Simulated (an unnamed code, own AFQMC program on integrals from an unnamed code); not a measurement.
# PdO3 (singlet): quantum Monte Carlo beside coupled cluster at distance Pd1–O2 = 1.724 Å, def2-SVP, part 2 of 2

unnamed code, Gaussian basis, and an in-house AFQMC program on its integrals; all values are calculated; def2-SVP, frozen cores. The steps go on from the part before.

### 12 CCSDT(Q) on UHF

in.yaml reads:

```yaml
crystal:
  periodic: [false, false, false]
  atoms:
    - {symbol: Pd, position_ang: [0.000000, 0.000000, 0.042745]}
    - {symbol: O, position_ang: [0.000000, 1.370503, -1.003506]}
    - {symbol: O, position_ang: [0.000000, 0.000000, 1.722695]}
    - {symbol: O, position_ang: [0.000000, -1.370503, -1.003506]}
basis:
  gaussian: {orbitals: def2-SVP}
magnetization: {spin_polarized: true, initial_magnetization: 0}
correlation: {method: ccsdt_q, electrons: outside_noble_gas}
```

Run with:

```sh
$ dft run in.yaml --threads 1 --pin off --events-out ev --progress --plain --max-ram 24576MiB --backend cuda --devices 0, --max-vram 18GiB
```

The program printed:

```text
Functional definition: HF
  name "HF"
  cite "Fock, Z. Phys. 61, 126 (1930) doi:10.1007/BF01340294"
  parent pbe
  exchange = exact_x
  correlation = 0
1337 factors; integrals over basis functions are off by at most 1.3e-7 eV
mean field evaluation 1: about -9539.8423 eV, gradient 3.9e1 eV
mean field evaluation 2: about -9540.1848 eV, gradient 3.9e1 eV
mean field evaluation 4: about -9545.1819 eV, gradient 1.5e1 eV
mean field evaluation 8: about -9546.7784 eV, gradient 2.2e0 eV
mean field evaluation 16: about -9547.2350 eV, gradient 1.7e-1 eV
mean field evaluation 32: about -9550.1892 eV, gradient 1.2e0 eV
mean field evaluation 64: about -9552.5138 eV, gradient 1.8e0 eV
mean field evaluation 96: about -9553.1058 eV, gradient 1.6e-3 eV
mean field evaluation 128: about -9525.0660 eV, gradient 9.9e1 eV
mean field evaluation 160: about -9553.0788 eV, gradient 8.9e-2 eV
mean field evaluation 192: about -9550.4653 eV, gradient 8.3e-2 eV
mean field evaluation 224: about -9541.0157 eV, gradient 1.3e1 eV
mean field evaluation 256: about -9553.0769 eV, gradient 1.0e-1 eV
mean field evaluation 288: about -9550.1241 eV, gradient 5.5e0 eV
mean field evaluation 320: about -9553.0059 eV, gradient 3.8e-3 eV
mean field evaluation 352: about -9553.0902 eV, gradient 1.8e-6 eV
mean field evaluation 384: about -9549.0426 eV, gradient 7.0e0 eV
mean field evaluation 416: about -9551.6688 eV, gradient 1.7e0 eV
mean field evaluation 448: about -9549.3851 eV, gradient 2.2e0 eV
mean field evaluation 480: about -9547.2357 eV, gradient 2.6e-5 eV
mean field evaluation 512: about -9541.7877 eV, gradient 3.0e1 eV
mean field evaluation 544: about -9549.5520 eV, gradient 4.8e0 eV
mean field evaluation 576: about -9551.2620 eV, gradient 4.2e-2 eV
mean field evaluation 608: about -9553.0788 eV, gradient 1.3e-1 eV
mean field evaluation 640: about -9553.0701 eV, gradient 6.2e-1 eV
mean field evaluation 672: about -9553.1004 eV, gradient 3.0e-1 eV
mean field evaluation 704: about -9553.1052 eV, gradient 2.3e-1 eV
mean field evaluation 736: about -9553.1056 eV, gradient 3.1e-2 eV
mean field evaluation 768: about -9546.2730 eV, gradient 1.2e1 eV
mean field evaluation 800: about -9553.0049 eV, gradient 2.3e-2 eV
mean field evaluation 832: about -9543.1227 eV, gradient 2.6e1 eV
mean field evaluation 864: about -9545.9250 eV, gradient 3.0e0 eV
mean field evaluation 896: about -9548.7278 eV, gradient 2.4e0 eV
mean field evaluation 928: about -9551.6872 eV, gradient 1.3e0 eV
mean field evaluation 960: about -9553.0963 eV, gradient 3.9e-1 eV
mean field evaluation 992: about -9552.9628 eV, gradient 1.8e-1 eV
mean field evaluation 1024: about -9552.9045 eV, gradient 4.1e-1 eV
mean field evaluation 1056: about -9551.9763 eV, gradient 8.3e-1 eV
mean field evaluation 1088: about -9550.8497 eV, gradient 4.2e-1 eV
mean field evaluation 1120: about -9550.5489 eV, gradient 3.6e0 eV
mean field evaluation 1152: about -9549.1814 eV, gradient 1.8e0 eV
mean field evaluation 1184: about -9551.6681 eV, gradient 1.7e0 eV
mean field evaluation 1216: about -9552.4665 eV, gradient 3.4e0 eV
mean field evaluation 1248: about -9551.1943 eV, gradient 7.6e-1 eV
mean field evaluation 1280: about -9549.1081 eV, gradient 1.1e-1 eV
mean field evaluation 1312: about -9551.2610 eV, gradient 1.2e-1 eV
mean field evaluation 1344: about -9544.5368 eV, gradient 2.7e1 eV
mean field evaluation 1376: about -9547.6406 eV, gradient 4.6e-2 eV
mean field evaluation 1408: about -9551.4837 eV, gradient 1.2e-1 eV
mean field evaluation 1440: about -9550.9996 eV, gradient 3.7e-2 eV
mean field evaluation 1472: about -9549.5516 eV, gradient 1.5e-1 eV
mean field evaluation 1504: about -9550.6308 eV, gradient 6.8e-1 eV
mean field evaluation 1536: about -9551.0382 eV, gradient 2.9e0 eV
mean field evaluation 1568: about -9550.5500 eV, gradient 2.7e0 eV
mean field evaluation 1600: about -9550.6723 eV, gradient 2.8e-1 eV
mean field evaluation 1632: about -9550.8408 eV, gradient 8.2e-1 eV
mean field evaluation 1664: about -9550.3433 eV, gradient 1.4e0 eV
mean field evaluation 1696: about -9552.9303 eV, gradient 6.0e-2 eV
mean field evaluation 1728: about -9548.7994 eV, gradient 4.3e-2 eV
mean field evaluation 1760: about -9546.1247 eV, gradient 5.2e-1 eV
mean field evaluation 1792: about -9550.0757 eV, gradient 4.7e-1 eV
mean field evaluation 1824: about -9546.2619 eV, gradient 5.2e-1 eV
mean field evaluation 1856: about -9550.2218 eV, gradient 6.7e-1 eV
mean field evaluation 1888: about -9539.1073 eV, gradient 3.9e1 eV
mean field evaluation 1920: about -9549.0716 eV, gradient 4.8e-1 eV
mean field evaluation 1952: about -9548.7067 eV, gradient 4.4e0 eV
mean field evaluation 1984: about -9552.0918 eV, gradient 1.7e-3 eV
mean field evaluation 2016: about -9550.7388 eV, gradient 1.3e-1 eV
mean field evaluation 2048: about -9550.1117 eV, gradient 3.8e-2 eV
mean field evaluation 2080: about -9548.5561 eV, gradient 3.1e-1 eV
mean field evaluation 2112: about -9550.3612 eV, gradient 2.1e-3 eV
mean field evaluation 2144: about -9548.8634 eV, gradient 3.1e0 eV
mean field evaluation 2176: about -9549.4858 eV, gradient 1.5e1 eV
mean field evaluation 2208: about -9550.7629 eV, gradient 7.5e-4 eV
mean field evaluation 2240: about -9549.4811 eV, gradient 1.9e0 eV
mean field evaluation 2272: about -9550.5195 eV, gradient 1.8e-4 eV
mean field evaluation 2304: about -9549.0248 eV, gradient 1.7e-1 eV
mean field evaluation 2336: about -9548.7649 eV, gradient 4.5e-3 eV
mean field evaluation 2368: about -9552.5955 eV, gradient 1.1e0 eV
mean field evaluation 2400: about -9545.0625 eV, gradient 2.2e1 eV
mean field evaluation 2432: about -9551.7462 eV, gradient 4.8e0 eV
mean field evaluation 2464: about -9551.9076 eV, gradient 3.5e0 eV
mean field evaluation 2496: about -9547.6992 eV, gradient 1.2e1 eV
mean field evaluation 2528: about -9527.5729 eV, gradient 7.2e1 eV
mean field evaluation 2560: about -9551.0364 eV, gradient 2.4e0 eV
mean field evaluation 2592: about -9549.7997 eV, gradient 1.7e-1 eV
mean field evaluation 2624: about -9549.8015 eV, gradient 2.6e-2 eV
mean field evaluation 2656: about -9553.0888 eV, gradient 7.8e-2 eV
mean field evaluation 2688: about -9553.0002 eV, gradient 2.3e-1 eV
mean field evaluation 2720: about -9551.9764 eV, gradient 9.8e-1 eV
mean field evaluation 2752: about -9552.0905 eV, gradient 2.1e-1 eV
mean field evaluation 2784: about -9553.0059 eV, gradient 7.6e-3 eV
mean field evaluation 2816: about -9553.0788 eV, gradient 3.7e-2 eV
mean field evaluation 2848: about -9550.7034 eV, gradient 7.0e-2 eV
mean field evaluation 2880: about -9551.9424 eV, gradient 2.2e-1 eV
mean field evaluation 2912: about -9551.5492 eV, gradient 4.1e0 eV
mean field evaluation 2944: about -9551.9550 eV, gradient 7.8e-3 eV
mean field evaluation 2976: about -9551.4732 eV, gradient 2.1e-1 eV
mean field evaluation 3008: about -9550.4645 eV, gradient 3.2e-1 eV
mean field evaluation 3040: about -9550.6840 eV, gradient 5.9e-1 eV
mean field evaluation 3072: about -9550.8856 eV, gradient 1.2e-3 eV
mean field evaluation 3104: about -9552.9305 eV, gradient 2.2e-6 eV
mean field evaluation 3136: about -9547.2597 eV, gradient 2.4e1 eV
mean field evaluation 3168: about -9542.7963 eV, gradient 2.6e1 eV
mean field evaluation 3200: about -9546.9954 eV, gradient 1.8e1 eV
mean field evaluation 3232: about -9551.2621 eV, gradient 4.5e-6 eV
mean field evaluation 3264: about -9550.3612 eV, gradient 5.2e-4 eV
mean field -9553.10580213 eV, -351.0701629006 hartree, gradient 1.7e-6 eV, S^2 2.016394; 64 other end points of the search recorded, 0 dependent functions left out
determinant -9553.10580213 eV, -351.0701629006 hartree, with singles and doubles -9574.33508920 eV, -351.8503248107 hartree
determinant -9553.09019642 eV, -351.0695894012 hartree, with singles and doubles -9574.46897713 eV, -351.8552451015 hartree
determinant -9553.07897136 eV, -351.0691768880 hartree, with singles and doubles -9573.97266972 eV, -351.8370061403 hartree
determinant -9553.00590989 eV, -351.0664919283 hartree, with singles and doubles -9574.49673267 eV, -351.8562650987 hartree
determinant -9552.93046930 eV, -351.0637195378 hartree, with singles and doubles -9574.05245489 eV, -351.8399381913 hartree
determinant -9552.09177131 eV, -351.0328979554 hartree, with singles and doubles -9573.10405865 eV, -351.8050852724 hartree
determinant -9552.02619420 eV, -351.0304880410 hartree, with singles and doubles -9574.69591916 eV, -351.8635850672 hartree
determinant -9551.95504729 eV, -351.0278734401 hartree, with singles and doubles -9572.60610985 eV, -351.7867859917 hartree
determinant -9551.48473193 eV, -351.0105896696 hartree, with singles and doubles -9572.21966019 eV, -351.7725842285 hartree
determinant -9551.48094319 eV, -351.0104504359 hartree, with singles and doubles -9573.11654855 eV, -351.8055442678 hartree
determinant -9551.45911371 eV, -351.0096482175 hartree, with singles and doubles -9572.64916845 eV, -351.7883683660 hartree
determinant -9551.37122029 eV, -351.0064181936 hartree, with singles and doubles -9571.48360394 eV, -351.7455346602 hartree
determinant -9551.27047832 eV, -351.0027159945 hartree, with singles and doubles -9573.44448929 eV, -351.8175958675 hartree
determinant -9551.26264968 eV, -351.0024282975 hartree, with singles and doubles -9571.90170919 eV, -351.7608997446 hartree
determinant -9551.26210353 eV, -351.0024082269 hartree, with singles and doubles -9572.53327570 eV, -351.7841093860 hartree
determinant -9551.11013768 eV, -350.9968235848 hartree, with singles and doubles -9572.73495922 eV, -351.7915211184 hartree
determinant -9550.99963505 eV, -350.9927626881 hartree, with singles and doubles -9572.18484870 eV, -351.7713049297 hartree
determinant -9550.96626828 eV, -350.9915364820 hartree, with singles and doubles -9572.65155581 eV, -351.7884560998 hartree
determinant -9550.92867579 eV, -350.9901549833 hartree, with singles and doubles -9572.94285078 eV, -351.7991609926 hartree
determinant -9550.90211267 eV, -350.9891788067 hartree, with singles and doubles -9570.97665352 eV, -351.7269045758 hartree
determinant -9550.88556315 eV, -350.9885706232 hartree, with singles and doubles -9570.97038234 eV, -351.7266741144 hartree
determinant -9550.86393345 eV, -350.9877757461 hartree, with singles and doubles -9571.61828679 eV, -351.7504841635 hartree
determinant -9550.76286363 eV, -350.9840614989 hartree, with singles and doubles -9570.40244936 eV, -351.7058029622 hartree
determinant -9550.73988314 eV, -350.9832169815 hartree, with singles and doubles -9570.39553086 eV, -351.7055487119 hartree
determinant -9550.70485873 eV, -350.9819298580 hartree, with singles and doubles -9573.50438473 eV, -351.8197969844 hartree
determinant -9550.70353031 eV, -350.9818810397 hartree, with singles and doubles -9572.13698337 eV, -351.7695459114 hartree
determinant -9550.51952949 eV, -350.9751191340 hartree, with singles and doubles -9571.99664671 eV, -351.7643886342 hartree
determinant -9550.47154137 eV, -350.9733556033 hartree, with singles and doubles -9571.44728299 eV, -351.7441998898 hartree
determinant -9550.46613913 eV, -350.9731570744 hartree, with singles and doubles -9569.68458730 eV, -351.6794220181 hartree
determinant -9550.41238370 eV, -350.9711815988 hartree, with singles and doubles -9570.03794225 eV, -351.6924075730 hartree
determinant -9550.36118263 eV, -350.9692999943 hartree, with singles and doubles -9570.31590907 eV, -351.7026226653 hartree
determinant -9550.32555673 eV, -350.9679907668 hartree, with singles and doubles -9570.64679980 eV, -351.7147826752 hartree
determinant -9550.27389721 eV, -350.9660923142 hartree, with singles and doubles -9570.85537317 eV, -351.7224476051 hartree
determinant -9550.22602559 eV, -350.9643330646 hartree, with singles and doubles -9569.90530278 eV, -351.6875331625 hartree
determinant -9550.11187914 eV, -350.9601382601 hartree, with singles and doubles -9570.37897911 eV, -351.7049404464 hartree
determinant -9550.10331802 eV, -350.9598236448 hartree, with singles and doubles -9571.55526853 eV, -351.7481682854 hartree
determinant -9550.06383280 eV, -350.9583725895 hartree, with singles and doubles -9571.54552888 eV, -351.7478103599 hartree
determinant -9549.99195935 eV, -350.9557312890 hartree, with singles and doubles -9570.20150120 eV, -351.6984182534 hartree
determinant -9549.80147886 eV, -350.9487312602 hartree, with singles and doubles -9572.26739539 eV, -351.7743384649 hartree
determinant -9547.23571131 eV, -350.8544410419 hartree, with singles and doubles -9573.35104889 eV, -351.8141619964 hartree
determinant -9553.10580213 eV, -351.0701629006 hartree, with singles and doubles -9574.62482097 eV, -351.8609722567 hartree
determinant -9553.09019642 eV, -351.0695894012 hartree, with singles and doubles -9574.69501422 eV, -351.8635518113 hartree
determinant -9553.00590989 eV, -351.0664919283 hartree, with singles and doubles -9574.72774261 eV, -351.8647545574 hartree
determinant -9552.02619420 eV, -351.0304880410 hartree, with singles and doubles -9574.86461801 eV, -351.8697846355 hartree
mean field evaluation 3296: about -9552.0262 eV, gradient 6.5e-5 eV
7 core orbitals not correlated: weight in the atoms' cores, before any rotation towards them, 0.998 or more for the frozen orbitals, at most 0.001 for the correlated occupied ones
reference -9552.02619420 eV, -351.0304880411 hartree; 14, 14 occupied and 52, 52 virtual orbitals, 1337 factors
second order -22.56995398 eV of doubles, -0.00000000 eV of singles
```

Run time: 4.9 min. Hardware: 1 × NVIDIA H100 80GB HBM3 with 1 thread of AMD EPYC 7R13 (Zen 3), shared host.

The run was cut at its time limit; it gives no energy for the table.

### 13 Phaseless AFQMC, CISD trial on UHF

It reads the integrals that the CCSD(T) run on this determinant wrote.

Run with:

```sh
$ afqmc ham --method phaseless --trial cisd --walkers 4000 --populations 20 --least-time 60 --time-step 0.005 --steps-per-block 50 --equilibration-blocks 40 --max-blocks 4000 --target-error 0.00032 --factor-cut 1e-05 --start spin_pure --seed 907 --release-times 0.24,0.48,0.8,1.2 --release-step 0.04 --release-every 5 --taylor-order 6
```

The program printed:

```text
orbitals 66  electrons 14 14  factors 562 of 710
reference energy -351.03046226 Eh
CCSD correlation -0.83929471 Eh in 25 cycles, weight of the determinant in the CISD state 0.5415
energy of the start -351.860934 Eh
 block  time / (1/Eh)  mean weight  energy / Eh
     1     0.250  0.9995  -351.839036
     2     0.500  0.9994  -351.862749
     3     0.750  1.0000  -351.876670
     4     1.000  0.9998  -351.889634
     5     1.250  0.9999  -351.895484
     6     1.500  0.9996  -351.900922
     7     1.750  0.9999  -351.906341
     8     2.000  1.0002  -351.913211
     9     2.250  1.0004  -351.911265
    10     2.500  1.0000  -351.909411
    13     3.250  1.0002  -351.916244
    16     4.000  0.9996  -351.922590
    19     4.750  0.9994  -351.917378
    22     5.500  0.9994  -351.918240
    25     6.250  1.0005  -351.915682
    28     7.000  0.9997  -351.920016
    31     7.750  0.9999  -351.916841
    34     8.500  0.9996  -351.923314
    37     9.250  1.0004  -351.929634
    40    10.000  1.0001  -351.923298
    43    10.750  0.9994  -351.918773
    46    11.500  1.0007  -351.921039
    49    12.250  1.0000  -351.916828
    52    13.000  1.0005  -351.923405
    55    13.750  0.9997  -351.914070
    58    14.500  0.9995  -351.916278
    61    15.250  1.0003  -351.918167
    64    16.000  0.9998  -351.926388
    67    16.750  0.9995  -351.918300
    70    17.500  0.9998  -351.921212
    73    18.250  0.9998  -351.917821
    76    19.000  1.0001  -351.915861
    79    19.750  0.9994  -351.911528
    82    20.500  0.9998  -351.914995
    85    21.250  0.9993  -351.918460
    88    22.000  0.9999  -351.927385
    91    22.750  1.0009  -351.925894
    94    23.500  1.0000  -351.913249
    97    24.250  1.0002  -351.920787
   100    25.000  1.0004  -351.921769
   103    25.750  1.0008  -351.911048
   106    26.500  0.9996  -351.909666
   109    27.250  1.0003  -351.923325
   112    28.000  1.0005  -351.923066
   115    28.750  1.0001  -351.928628
   118    29.500  0.9995  -351.922654
   121    30.250  1.0003  -351.924707
   124    31.000  1.0004  -351.920294
   127    31.750  0.9995  -351.920565
   130    32.500  0.9992  -351.910072
   133    33.250  0.9999  -351.920176
   136    34.000  1.0002  -351.928372
   139    34.750  0.9997  -351.929932
error from the spread of 20 populations
released: time / (1/Eh)  energy / Eh  error  mean overlap
  0.24  -351.925071  0.001457  0.9957
  0.48  -351.927818  0.002576  0.9899
  0.80  -351.933749  0.001693  0.9824
  1.20  -351.935120  0.002637  0.9807
energy -351.920101 +/- 0.000956 Eh
```

Energy -9576.2338 ± 0.0260 eV. Caveats: constraint bias not in the error; error above the target.

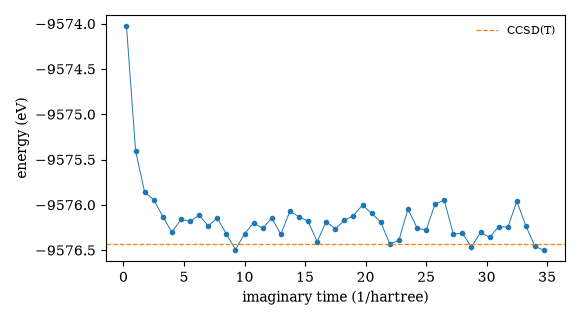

Block energies along the walk.

### 14 All levels side by side

On the UHF determinant, counted from CCSD(T) (a yardstick, not exact):

```
                                                level  energy (eV)  from CCSD(T) (kcal/mol)  statistical error (kcal/mol)
                                                   HF   -9552.0255                  +562.81                                       
                                                  MP2   -9574.5953                   +42.34                                       
                                                 CCSD   -9574.8638                   +36.14                                       
                                              CCSD(T)   -9576.4312                     0.00                                       
Phaseless AFQMC, CISD trial, step 0.005, 4000 walkers   -9576.2338                    +4.55                          0.60
```

The functionals' totals stand on their own zeros and serve differences with other points: PBE -9604.703 eV; r2SCAN -9607.901 eV; PBE0 -9601.250 eV; B3LYP -9609.478 eV; wB97M-V -9603.303 eV; B2PLYP -9596.372 eV.

### 15 Results

The summary covers parts 1 to 2.

| quantity | value |
| --- | --- |
| Phaseless AFQMC, CISD trial on UHF from CCSD(T) | +4.55 ± 0.60 kcal/mol |

In words: On UHF the phaseless walk with the CISD trial lies +4.55 kcal/mol from CCSD(T), 8 times its error bar. Error bars are statistical and leave out the constraint, the time step and what remains of the start. Pd carries a core potential, and spin-orbit coupling is left out.
